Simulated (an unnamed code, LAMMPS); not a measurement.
## Hybrid functionals on Ga2O3 with crystalline order left by the classical run (100 atoms)

Wanted: a ladder of functionals for Ga2O3 with crystalline order left by the classical run (100 atoms) at one geometry.

Method: Kohn-Sham DFT, PBE, PAW (set soft_2), plane waves, in the unnamed code.

Measured values to set the calculation against. The optical band gap of a magnetron-sputtered, nitrogen-annealed Ga2O3 film, amorphous by X-ray diffraction but with some nanocrystallites and oxygen deficiency, was obtained from its UV-visible transmittance (“Ultra‐High Performance Amorphous Ga2O3 Photodetector Arrays for Solar‐Blind Imaging”, 2021, PMC8529488): optical gap 4.98 eV.

## 1. The starting structure

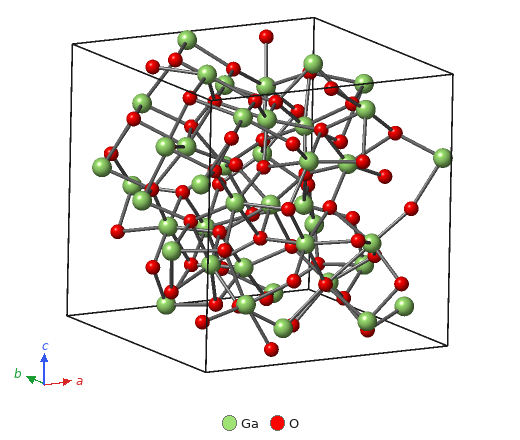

Start, viewed slightly off an axis; gallium green, oxygen red. Some periodic images of atoms are drawn too.

The cell holds 100 atoms: 40 Ga and 60 O. Its edges and angles: a = 10.044 Å, b = 10.044 Å, c = 10.044 Å, α = 90.0°, β = 90.0°, γ = 90.0°. 100 atoms (40 Fe, 60 O) placed at random at 4.44 g/cm³, melted at 5000 K for 10 ps at fixed volume with the Morse and Coulomb pair potential with partial charges (Pedone, Malavasi, Menziani, Cormack and Segre, J. Phys. Chem. B 110, 11780 (2006)). Quenched from 5000 K to 300 K at 100 K/ps and fixed volume, held 10 ps at zero pressure, then minimised at fixed cell. Then Fe was replaced by Ga and the cell scaled by 1.003 (the potential has no terms for the new elements, so the cell is a start for a DFT relaxation).

Before any run, some limits are plain. The quench rate of 100 K/ps is many orders above laboratory rates, so the cell is likely richer in defects and strain than a real sample. The starting topology of bonds comes from the classical model, and needn't be the one that DFT or experiment would give. Only the Γ point is sampled, in a cell whose shortest periodic width is 10 Å.

## 2. The classical run that made the cell

A classical potential supplies the starting structure, since it reaches far longer times than DFT.

This step: classical MD, Morse and Coulomb pair potential with partial charges (Pedone, Malavasi, Menziani, Cormack and Segre, J. Phys. Chem. B 110, 11780 (2006)) (LAMMPS 22 Jul 2025 - Update 4).

The input, in.lmp:

```
# melt-quench of Fe40O60
units metal
atom_style charge
boundary p p p
region box block 0 10.6133 0 10.6133 0 10.6133
create_box 2 box
mass 1 55.8450   # Fe
mass 2 15.9990   # O
create_atoms 1 random 40 598947 NULL overlap 1.5 maxtry 2000
create_atoms 2 random 60 598954 NULL overlap 1.5 maxtry 2000
pair_style hybrid/overlay pedone 5.5 coul/long 8.0
pair_coeff * * coul/long
pair_coeff 1 2 pedone 0.418981 1.620376 2.382183 2   # Fe-O
pair_coeff 2 2 pedone 0.042395 1.379316 3.618701 22   # O-O
set type 1 charge 1.8
set type 2 charge -1.2
kspace_style pppm 1.0e-4
neigh_modify delay 0 every 1 check yes
thermo_style custom step time temp pe press density
thermo_modify norm yes
timestep 0.002
thermo 100
min_style cg
minimize 1e-4 1e-4 200 2000
reset_timestep 0
velocity all create 5000 598948 mom yes dist gaussian
fix lim all nve/limit 0.05
fix lan all langevin 5000 5000 0.2 598949 zero yes
thermo 500
run 1000 post no
unfix lim
unfix lan
thermo 833
fix md all nvt temp 5000 5000 0.2
run 5000 post no
unfix md
thermo 2350
fix md all nvt temp 5000 300 0.2
run 23500 post no
unfix md
thermo 1666
fix md all npt temp 300 300 0.2 iso 0 0 2
run 5000 post no
unfix md
thermo 100
min_style cg
minimize 0 1e-3 2000 20000
write_dump all custom glass.dump id type xs ys zs modify sort id
```

Launch:

```console
lmp -in in.lmp -log none -nocite
```

Numbers of over 12 decimals in the logs are rounded to 6 here.

The log of the run:

```text
LAMMPS (22 Jul 2025 - Update 4)
Created orthogonal box = (0 0 0) to (10.6133 10.6133 10.6133)
Created 40 atoms
Created 60 atoms
PPPM initialization ...
  G vector (1/distance) = 0.38486311
  grid = 12 12 12
  estimated relative force accuracy = 4.7705774e-05
   Step          Time           Temp          PotEng         Press         Density
         0   0              0             -1.2704586      821055.46      4.4360588
        75   0.15           0             -13.092747     -117842.23      4.4360588
Minimization stats:
  Stopping criterion = energy tolerance
  Energy initial, next-to-last, final =
     -1.27045861002335  -13.0915470280322   -13.092747016862
  Force two-norm initial, final = 333.76879 1.5085972
  Iterations, force evaluations = 75 90
   Step          Time           Temp          PotEng         Press         Density
[... 12 lines left out ...]
[... 1 line left out ...]
   Step          Time           Temp          PotEng         Press         Density
[... 12 lines left out ...]
   Step          Time           Temp          PotEng         Press         Density
[... 3 lines left out ...]
     33320   66.64          321.13962     -13.359727     -5792.803       5.2665114
     34500   69             258.61684     -13.359279     -3697.2841      5.2810681
   Step          Time           Temp          PotEng         Press         Density
     34500   69             258.61684     -13.359272     -3691.3878      5.2810681
     34514   69.028         258.61684     -13.394943     -8037.5515      5.2810681
Minimization stats:
  Stopping criterion = linesearch alpha is zero
  Energy initial, next-to-last, final =
     -13.3592723931248  -13.3949425090425  -13.3949425090425
  Force two-norm initial, final = 11.730144 0.33570587
  Iterations, force evaluations = 14 63
```

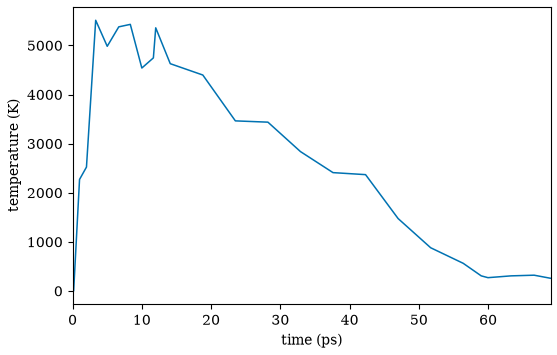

Temperature, plotted against time.

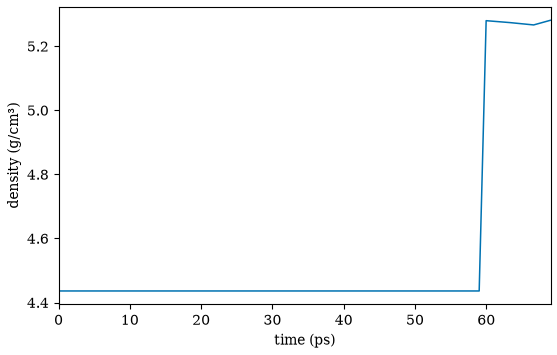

Density against time.

## 3. Plane-wave single point

The first run fixes the reference, at a cutoff of 420 eV.

The input, input.yaml:

```yaml
crystal:
  lattice:
    - [10.04407, 0.0, 0.0]
    - [0.0, 10.04407, 0.0]
    - [0.0, 0.0, 10.04407]
  atoms:
    - { symbol: Ga, position: [0.75672, 0.13839, 0.37233] }
    - { symbol: Ga, position: [0.75884, 0.32205, 0.62576] }
    - { symbol: Ga, position: [0.23537, 0.69813, 0.08063] }
    - { symbol: Ga, position: [0.50308, 0.88714, 0.29846] }
    - { symbol: Ga, position: [0.49281, 0.74433, 0.55733] }
    - { symbol: Ga, position: [0.49921, 0.60449, 0.21124] }
    - { symbol: Ga, position: [0.2304, 0.43052, 0.9838] }
    - { symbol: Ga, position: [0.74124, 0.60845, 0.70684] }
    - { symbol: Ga, position: [0.45756, 0.69369, 0.86833] }
    - { symbol: Ga, position: [0.25629, 0.61158, 0.67813] }
    - { symbol: Ga, position: [0.26139, 0.42911, 0.2816] }
    - { symbol: Ga, position: [0.22154, 0.15221, 0.88395] }
    - { symbol: Ga, position: [0.97155, 0.26608, 0.09293] }
    - { symbol: Ga, position: [0.00885, 0.33549, 0.75918] }
    - { symbol: Ga, position: [0.22068, 0.10276, 0.2064] }
    - { symbol: Ga, position: [0.96325, 0.90666, 0.26225] }
    - { symbol: Ga, position: [0.01522, 0.79726, 0.58704] }
    - { symbol: Ga, position: [0.71455, 0.50861, 0.9596] }
    - { symbol: Ga, position: [0.71187, 0.36185, 0.18626] }
    - { symbol: Ga, position: [0.01217, 0.28213, 0.3865] }
    - { symbol: Ga, position: [0.73187, 0.15545, 0.86289] }
    - { symbol: Ga, position: [0.45692, 0.2413, 0.06766] }
    - { symbol: Ga, position: [0.49063, 0.13854, 0.69948] }
    - { symbol: Ga, position: [0.97871, 0.57012, 0.18171] }
    - { symbol: Ga, position: [0.25455, 0.99051, 0.45562] }
    - { symbol: Ga, position: [0.44747, 0.95204, 0.981] }
    - { symbol: Ga, position: [0.00348, 0.06603, 0.67735] }
    - { symbol: Ga, position: [0.47218, 0.41295, 0.79888] }
    - { symbol: Ga, position: [0.49472, 0.1575, 0.39158] }
    - { symbol: Ga, position: [0.70505, 0.06927, 0.10478] }
    - { symbol: Ga, position: [0.99066, 0.61858, 0.83675] }
    - { symbol: Ga, position: [0.25295, 0.72552, 0.36082] }
    - { symbol: Ga, position: [0.51319, 0.44506, 0.4749] }
    - { symbol: Ga, position: [0.02561, 0.5237, 0.52011] }
    - { symbol: Ga, position: [0.73677, 0.79814, 0.05399] }
    - { symbol: Ga, position: [0.75722, 0.93254, 0.53681] }
    - { symbol: Ga, position: [0.75993, 0.63366, 0.41022] }
    - { symbol: Ga, position: [0.2641, 0.26808, 0.54213] }
    - { symbol: Ga, position: [0.73588, 0.87869, 0.79674] }
    - { symbol: Ga, position: [0.23169, 0.89301, 0.78116] }
    - { symbol: O, position: [0.15336, 0.67558, 0.51744] }
    - { symbol: O, position: [0.91385, 0.54786, 0.36426] }
    - { symbol: O, position: [0.66624, 0.77268, 0.62898] }
    - { symbol: O, position: [0.89034, 0.08992, 0.49709] }
    - { symbol: O, position: [0.29689, 0.28379, 0.15542] }
    - { symbol: O, position: [0.33329, 0.54807, 0.84964] }
    - { symbol: O, position: [0.16129, 0.16096, 0.39929] }
    - { symbol: O, position: [0.3723, 0.77892, 0.7057] }
    - { symbol: O, position: [0.35436, 0.29542, 0.90273] }
    - { symbol: O, position: [0.64416, 0.24744, 0.49235] }
    - { symbol: O, position: [0.38314, 0.04358, 0.2896] }
    - { symbol: O, position: [0.37856, 0.77154, 0.19844] }
    - { symbol: O, position: [0.58992, 0.91696, 0.13385] }
    - { symbol: O, position: [0.38616, 0.09855, 0.54226] }
    - { symbol: O, position: [0.60198, 0.19456, 0.22442] }
    - { symbol: O, position: [0.13806, 0.94548, 0.59402] }
    - { symbol: O, position: [0.40974, 0.32212, 0.64766] }
    - { symbol: O, position: [0.62989, 0.29465, 0.76912] }
    - { symbol: O, position: [0.1112, 0.74338, 0.76673] }
    - { symbol: O, position: [0.78656, 0.97128, 0.95577] }
    - { symbol: O, position: [0.93162, 0.35406, 0.55638] }
    - { symbol: O, position: [0.60414, 0.73038, 0.37055] }
    - { symbol: O, position: [0.8505, 0.27531, 0.28932] }
    - { symbol: O, position: [0.39997, 0.31757, 0.38824] }
    - { symbol: O, position: [0.88666, 0.90742, 0.68472] }
    - { symbol: O, position: [0.1632, 0.41068, 0.45492] }
    - { symbol: O, position: [0.88082, 0.81583, 0.43329] }
    - { symbol: O, position: [0.11021, 0.48774, 0.71663] }
    - { symbol: O, position: [0.37588, 0.83903, 0.45144] }
    - { symbol: O, position: [0.81427, 0.70382, 0.87778] }
    - { symbol: O, position: [0.09171, 0.58024, 0.99395] }
    - { symbol: O, position: [0.07358, 0.38409, 0.20844] }
    - { symbol: O, position: [0.14428, 0.89847, 0.31644] }
    - { symbol: O, position: [0.80867, 0.00799, 0.24521] }
    - { symbol: O, position: [0.37718, 0.57025, 0.35993] }
    - { symbol: O, position: [0.04194, 0.10374, 0.15927] }
    - { symbol: O, position: [0.87897, 0.19436, 0.75438] }
    - { symbol: O, position: [0.68955, 0.50349, 0.55872] }
    [... 16 atom lines left out ...]
    - { symbol: O, position: [0.62508, 0.47953, 0.30258] }
    - { symbol: O, position: [0.14361, 0.64072, 0.23911] }
    - { symbol: O, position: [0.09739, 0.01743, 0.8479] }
    - { symbol: O, position: [0.56387, 0.11536, 0.96534] }
    - { symbol: O, position: [0.61913, 0.99797, 0.42426] }
    - { symbol: O, position: [0.36431, 0.03764, 0.79729] }
kpoints:
  mp_grid: { grid: [1, 1, 1] }
hamiltonian:
  xc: pbe
scf:
  occupations: { method: gaussian, width: 0.05 }
output:
  forces: true
  stress: true
  populations: true
  dos:
    method: { smearing: { sigma: 0.08 } }
    de: 0.1
    projected: { site_lists: { Ga: [Ga], O: [O] } }
  eigenvalues: true
  write_density: true
  write_potential: true
  volumetric_format: npy
```

Launch:

```console
dft run input.yaml --threads 4 --pin off --max-ram 8192MiB --backend cpu --events-out ev --progress --plain --runs-dir out
```

The log of the run:

```text
Engine: dft, aarch64-unknown-linux-gnu
Pseudopotentials: kind: paw
Pseudopotential: Ga, paw, valence charge 13, recommended cutoff 420 eV (normal), Ga.paw
Pseudopotential: O, paw, valence charge 6, recommended cutoff 420 eV (normal), O.paw
[... 5 lines on functional and potentials left out ...]
Crystal: 100 atoms, lattice volume = 1013.279 Å³
Basis set: ecut = 420 eV, 19837 PW (Γ), exchange–correlation on 144×144×144 points (8 copies of the dense FFT grid, shifted against one another)
Bands: 540, of which v1, the nominal top of the filled ones, is band 440 counted from 1 (439 counted from 0)
Symmetry: 1 space group operations
Space group: P1 (ITA 1), of the structure as read, at distance tolerance 1.0e-4 Å
k-points: 1
[... 5 lines on functional and potentials left out ...]
Initial density: superposition of atomic densities (neutral atoms: chi_scale 0, normalization atom), corrected by the library's trained network
Initial wavefunctions: pseudopotential atomic-orbital guess
Functional: x = pbe(κ = 0.804, μ = 0.219515), c = pbe(β = 0.066725)
SCF iter   1: F=—  HF=-185380.488961 eV  |F-HF|=—  |Δ(HF+E_count)|=         —  Δρ=2.91e-3  dr2=1.35e-1  ethr=1.77e-3  ⟨swp⟩=6.0  Hψ=1798  notcnv=0  defer=90
preconditioner: auto → Resta (q_TF=auto, 2.665 Å⁻¹)  ε∞=4.9  [insulator: Δε(μ)=1.557 eV  Ē_g=17.601 eV  σ=0.050 eV  W_gap=1.00  n_scr=340 (ndim 8)  ℏωp=34.6 eV  f_vac=0.037  D(μ)=0.00/eV (n_scr^D=0)  ε∞_Penn≈4.9]
SCF iter   2: F=—  HF=-185380.465658 eV  |F-HF|=—  |Δ(HF+E_count)|=   2.33e-2  Δρ=1.48e-3  dr2=2.66e-2  ethr=1.54e-5  ⟨swp⟩=2.0  Hψ=1060  notcnv=0  defer=94
SCF iter   3: F=—  HF=-185380.464278 eV  |F-HF|=—  |Δ(HF+E_count)|=   1.38e-3  Δρ=6.08e-4  dr2=7.23e-3  ethr=3.02e-6  ⟨swp⟩=2.0  Hψ=622  notcnv=0  defer=94
SCF iter   4: F=—  HF=-185380.463595 eV  |F-HF|=—  |Δ(HF+E_count)|=   6.84e-4  Δρ=2.19e-4  dr2=4.92e-4  ethr=8.21e-7  ⟨swp⟩=2.0  Hψ=624  notcnv=0  defer=94
SCF iter   5: F=—  HF=-185380.463652 eV  |F-HF|=—  |Δ(HF+E_count)|=   5.68e-5  Δρ=1.22e-4  dr2=1.44e-4  ethr=5.59e-8  ⟨swp⟩=2.0  Hψ=871  notcnv=0  defer=94
SCF iter   6: F=—  HF=-185380.463683 eV  |F-HF|=—  |Δ(HF+E_count)|=   3.12e-5  Δρ=3.65e-5  dr2=1.49e-5  ethr=1.64e-8  ⟨swp⟩=2.0  Hψ=879  notcnv=0  defer=94
SCF iter   7: F=—  HF=-185380.465198 eV  |F-HF|=—  |Δ(HF+E_count)|=   1.52e-3  Δρ=1.99e-5  dr2=4.90e-6  ethr=1.69e-9  ⟨swp⟩=2.0  Hψ=936  notcnv=0  defer=96
SCF iter   8: F=—  HF=-185380.465201 eV  |F-HF|=—  |Δ(HF+E_count)|=   2.57e-6  Δρ=6.59e-6  dr2=7.94e-7  ethr=5.57e-10  ⟨swp⟩=2.0  Hψ=862  notcnv=0  defer=96
SCF iter   9: F=—  HF=-185380.465202 eV  |F-HF|=—  |Δ(HF+E_count)|=   8.57e-7  Δρ=5.73e-6  dr2=3.21e-7  ethr=9.02e-11  ⟨swp⟩=2.0  Hψ=870  notcnv=0  defer=96
SCF iter  10: F=-185380.465202 eV  HF=-185380.465202 eV  |F-HF|=2.96e-8  |Δ(HF+E_count)|=   3.03e-8  Δρ=1.73e-6  dr2=4.04e-8  ethr=1.14e-11  ⟨swp⟩=16.0  Hψ=4588  notcnv=0
SCF 1 converged in 10 iterations: F = -185380.465202 eV  dr2 = 4.04e-8
  greatest PAW one-centre occupation: 0.998 electrons in one spin orbital (limit 2), on the Ga atom at site 16 (counted from 0), in its partial waves of l = 2
SCF converged after 10 iterations
Free energy (F): -185380.465202 eV
Harris-Foulkes:  -185380.465202 eV  (|F-HF|=2.96e-8)
Internal energy: -185380.465202 eV  (E = F + TS)
E sigma→0 (E₀):  -185380.465202 eV
Fermi energy:    9.925589 eV
--- Per-component energies (eV) ---
  E_band       = -525.263082
  E_kinetic    = 15206.078503
  E_local      = -91048.316832  (includes V_loc(G=0)·N_el)
  E_nonlocal   = 20226.118798
  E_hartree    = 41139.093251
  E_xc         = -7122.356017
  E_vxc        = -7901.752197  (∫ρ·V_xc dr)
  E_paw        = -89450.003225  (= ΣΔE_a)
  E_vpaw       = -19285.715817  (= ΣTr[D̂ρ^β])
  E_aug_tail   = 0.143376  (compensation charges beyond the density's cutoff)
  E_ewald      = -74331.223056
  E_smearing   = -0.000000  (= −TS)
  E_closure    = 0.000000  (closes the sum)
  Σ components = -185380.465202   (vs F -185380.465202, Δ=0.00e0)
--- Forces (eV/Å), atoms counted from 1 ---
  atom   1  Ga     0.67426776    -0.18213596     0.52794643
  atom   2  Ga    -0.37910195    -0.14583267    -0.83261485
  atom   3  Ga     0.54950735    -0.87112718     0.80993940
  atom   4  Ga     0.22044978    -0.10613262    -0.27783158
  atom   5  Ga     0.20111251    -0.57095639     0.34394488
  atom   6  Ga     0.06509001     0.11720223     0.26422162
  atom   7  Ga     0.45449900     0.07790125     0.02007904
  atom   8  Ga     0.46460818    -0.05060724    -0.46883588
  atom   9  Ga    -0.16743131     0.43077237    -0.35926942
  atom  10  Ga    -0.09631633     0.41655237     0.28682357
  atom  11  Ga     0.60523745     0.08410333    -0.29588458
  atom  12  Ga     0.13735060    -0.53817444    -0.29362122
  atom  13  Ga     0.58981575    -0.88636205     0.38508361
  atom  14  Ga     0.38785947     0.06132873    -0.27054827
[...]
atom  99  O     -0.55537267    -0.22845600    -0.25491565
  atom 100  O      0.17878130    -0.04941479     0.55069108
  max |Σ_I F_I| component: 4.09e-5 eV/Å
--- Stress (GPa, compression-positive) ---
       -2.762816       1.134036      -0.927936
        1.134036       9.712797       3.042368
       -0.927936       3.042368       8.924329
  P = ⅓ Tr σ = 5.2914 GPa (52.914 kbar)
--- Band table (eV) ---
  k-point 0: bands = ["-10.6094", "-10.2377", "-9.9860", "-9.9245", [... 524 levels ...], "19.7857", "19.8210", "19.8572", "19.9532", "19.9584", "20.0697", "20.0810", "20.1414", "20.2268", "20.2517", "20.3224", "20.3926"]
--- Löwdin populations: 100 sites ---
  site symbol       q [e]
     0     Ga     12.0031
     1     Ga     11.9643
     2     Ga     11.9429
[...]
99      O      6.6368
  spilling = 0.003105 (of n_electrons = 880.000000)
```

Wall time 35 s (4 threads of Arm Neoverse V1, shared host); peak memory 1.7 GiB.

In the SCF lines HF is the Harris–Foulkes energy and dr2 the Hartree energy of the density residual, in eV; the loop may stop once dr2 is under the threshold and the program's other checks hold. Hψ counts applications of the Hamiltonian.

Read from the output:

```
free energy                                      : -185380.4652 eV
free energy per atom                             : -1853.8047 eV/atom
SCF cycles                                       : 10
pressure                                         : 5.291 GPa
r.m.s. force component                           : 0.3501 eV/Å
longest force                                    : 1.31 eV/Å
Fermi energy                                     : 9.926 eV
gap (highest filled to lowest empty level) : 1.539 eV
spilling of the projection                       : 0.003105
```

The r.m.s. force component of 0.35 eV/Å and the pressure of 5.3 GPa set the scale for the differences below.

(Continued in part 2 of 3.)

[Logs are printed without paths, hosts, clocks, repeated set-up lines and the standing remarks that a program may print on its own settings, such as how far it seeks lower states.]

[Hosts, paths, dates, database ids (printed as entryN), source tags and the programs' standing remarks are cut or masked in the printed files.]
